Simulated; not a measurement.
**Predicting a coupling of Cr2O3 (Eskolaite) from a short series in U**

How does one exchange coupling of Cr2O3 (Eskolaite) follow the Hubbard U? One row of the series is withheld as a test of the fit.

Main program and level: unnamed code; PBEsol with U = 3.5 eV on Cr d; plane-wave spin-polarised DFT, collinear, default PAW files, exchange couplings from one run's states.

In doubt: couplings from runs with rigid moments are approximate, which bears on exchange couplings and what follows from them; warnings of the run leave room for a lower electronic state (in some of the runs), so energies may not be the lowest and differences between runs may mislead.

## Step 1: The starting structure

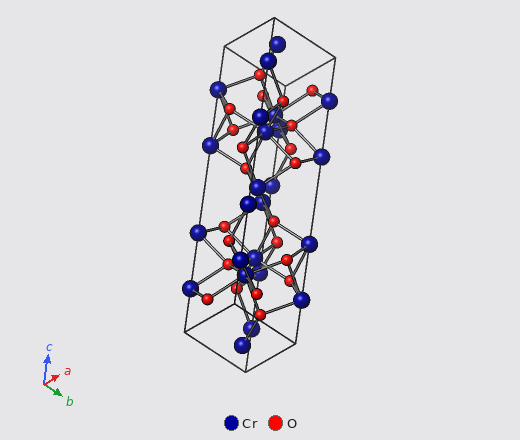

Start, viewed from a free direction; chromium blue, oxygen red. This picture shows the conventional cell, with its axes. Some periodic images of atoms are drawn too.

## Step 2: The reference run

input.yaml reads:

```yaml
crystal:
  lattice:
    - [2.4785, 1.4309626422, 4.5307666667]
    - [-2.4785, 1.4309626422, 4.5307666667]
    - [0.0, -2.8619252844, 4.5307666667]
  atoms:
    - { symbol: Cr, position: [0.34748, 0.34748, 0.34748], spin: 2.4 }
    - { symbol: Cr, position: [0.15252, 0.15252, 0.15252], spin: -2.4 }
    - { symbol: Cr, position: [0.65252, 0.65252, 0.65252], spin: -2.4 }
    - { symbol: Cr, position: [0.84748, 0.84748, 0.84748], spin: 2.4 }
    - { symbol: O, position: [0.5558, 0.9442, 0.25] }
    - { symbol: O, position: [0.25, 0.5558, 0.9442] }
    - { symbol: O, position: [0.9442, 0.25, 0.5558] }
    - { symbol: O, position: [0.4442, 0.0558, 0.75] }
    - { symbol: O, position: [0.75, 0.4442, 0.0558] }
    - { symbol: O, position: [0.0558, 0.75, 0.4442] }
magnetization:
  spin_polarized: true
kpoints:
  mp_grid: { grid: [8, 8, 8] }
  band_path:
    path:
      - [0.0, 0.0, 0.0]
      - [-0.5, -0.5, -0.5]
      - [-0.5, -0.2331667117, -0.7668332883]
      - [-0.2331667117, 0.2331667117, -0.5]
      - [0.0, 0.0, -0.5]
      - [0.0, 0.0, 0.0]
      - [0.0, 0.3665833558, -0.3665833558]
    npoints: 11
hamiltonian:
  xc: pbesol
  hubbard:
    sites: [{ species: Cr, l: d, u_eff: 3.5, starting_ns: occupation_matrices }]
    projectors: ortho-atomic
scf:
  occupations: { method: fermi_dirac, width: 0.05 }
  lower_state_search: "off"
output:
  write_bands: true
  eigenstates:
    nscf_kmesh: { grid: [8, 8, 8] }
    top_band: c92
    exchange_couplings: { magnetic: [{ species: Cr }], moments: rigid }
checkpoint:
  read: ground.run
```

Launch:

```console
$ dft run input.yaml --threads 8 --pin off --max-ram 15360MiB --backend cpu --events-out ev --progress --plain --runs-dir out
```

Numbers of over 12 decimals in the logs are rounded to 6 here.

Log:

```text
[...]
k-point 1 ↑: bands = [... 42 lower, 10.3794, 10.8633, 10.9468, 11.0297, 14.1887, 14.2537, 15.3895, 15.4226, ... 11 higher]
  k-point 2 ↑: bands = [... 42 lower, 10.3465, 10.7616, 10.9865, 11.1320, 14.2264, 14.4188, 15.2810, 15.3112, ... 11 higher]
  k-point 64 ↓: bands = [... 42 lower, 10.6437, 10.6437, 10.6437, 10.6437, 14.5973, 14.5973, 14.5973, 14.5973, ... 11 higher]
Occupation matrices written to <dir>
[key lines of the parts left out:]
SCF converged after 12 iterations
Magnetization: 0.0000 μB (46.0000 up, 46.0000 down)
Free energy (F): -16758.104302 eV
Fermi energy:    12.622320 eV
```

Elapsed: 95 s, on 8 threads of Arm Neoverse V1, shared host; peak memory 1.9 GiB.

The state is antiferromagnetic, the couplings are taken by the formula for rigid moments, and E = −Σ J_ij e_i·e_j over ordered pairs of unit vectors. The series follows the Cr–Cr pairs at 2.65 Å that are the strongest in this run. The other runs read the same saved state with another U_eff and converge it again.

## Step 3: The series

| U (eV) | J (meV) | mean-field temperature (K) | largest moment (μB) | cheapest rotation on the mesh | gap |
| --- | --- | --- | --- | --- | --- |
| 1.75 | -9.754 | 347 | 2.34 | not negative | open |
| 2.62 | ? | ? | ? | ? | ? |
| 3.5 | -6.069 | 243 | 2.40 | not negative | open |
| 4.38 | -4.719 | 205 | 2.43 | not negative | open |
| 5.25 | -3.632 | 175 | 2.45 | negative | open |

The cheapest rotation is the lowest energy of a small turn of the moments; a negative one marks a state that is not the lowest by its couplings. Wanted: J at U = 2.62 eV.

## Step 4: The fit

As a first guess: antiferromagnetic exchange by virtual hops, direct or through an anion, goes as t²/(U + Δ) in its simplest form, with a hopping t and an offset Δ that U does not change. Then 1/|J| is a straight line in U: 1/|J| = a + b U.

| x = U | y = 1/\|J\| | x − x̄ | y − ȳ | fit |
| --- | --- | --- | --- | --- |
| 1.75 | 0.1025 | -1.97 | -0.0861 | 0.09377 |
| 3.5 | 0.1648 | -0.220 | -0.0239 | 0.1780 |
| 4.38 | 0.2119 | 0.660 | 0.0233 | 0.2204 |
| 5.25 | 0.2753 | 1.53 | 0.0867 | 0.2623 |

With x̄ = 3.720 and ȳ = 0.1886, least squares gives b = Σ(x − x̄)(y − ȳ)/Σ(x − x̄)² = 0.04815 and a = ȳ − b x̄ = 0.009508. At x = 2.62 the line gives y = 0.1357, so J = -7.37 meV.

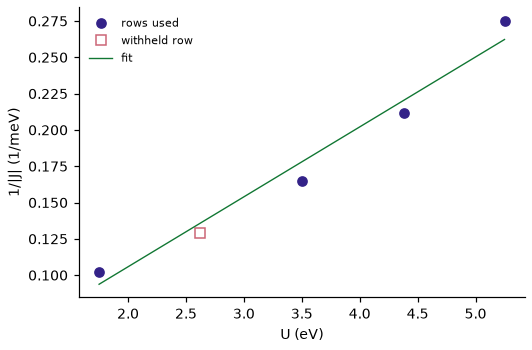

The straight-line fit, with the withheld run beside it.

## Step 5: What came out

* J predicted by the fit: -7.37 meV
* J of the withheld run: -7.74 meV
* mean-field temperature of the withheld run: 290 K
* largest moment of the withheld run: 2.37 μB
* its cheapest rotation and gap: not negative, open

In words: The fit predicts -7.37 meV, and the withheld run gave -7.74 meV: a miss of 4.7 %. The line holds the rows used within 10 % of J, so the simple law is only rough over this range. No offset Δ is read from this fit. A straight line in J itself holds these rows as well or better (within 9 %), so the series does not single out the hopping form. In 1 of the 5 runs the program gave no Tyablikov temperature (state not lowest). Where the cheapest rotation is negative the state is not the lowest by its own couplings, or nearly so, and the mean-field temperature can be that of another order; the fit is made on J alone. At constrained moments the reference run gives -5.83 meV for these pairs.

Caveats: Couplings at rigid moments can miss size and sign. Temperatures are mean-field values for classical spins, which lie above the model's own transition. Against total energies, these couplings put the other orders at 31 meV («antiferro ++−−», self-consistent 34), 32 meV («ferri +++−», self-consistent 34), 30 meV («ferro ++++», self-consistent 35) and 65 meV («antiferro +−+−», self-consistent 72) a magnetic atom above «antiferro +−−+» (free energies at a smearing of 0.05 eV; pairs out to 7.9 Å, the last 1 Å of which moves the sums by up to 0.031 meV; q in fractions of the reciprocal vectors of the smallest cell). The cell is a database entry; whether it is the phase that this substance takes at low temperature was not checked, so the results belong to this structure alone. The program's own search for lower states was off in the run that this rests on.

[Logs and program files are shortened in this print: banners, set-up blocks, solver, clock and traceback lines can be left out without a mark of their own.]

[Logs are printed without paths, hosts, clocks, repeated set-up lines and the standing remarks that a program may print on its own settings, such as how far it seeks lower states.]

[Hosts, paths, dates, database ids (printed as entryN), source tags and the programs' standing remarks are cut or masked in the printed files.]

[Where a cell is said to come from a database of computed structures, the database is the Materials Project.]
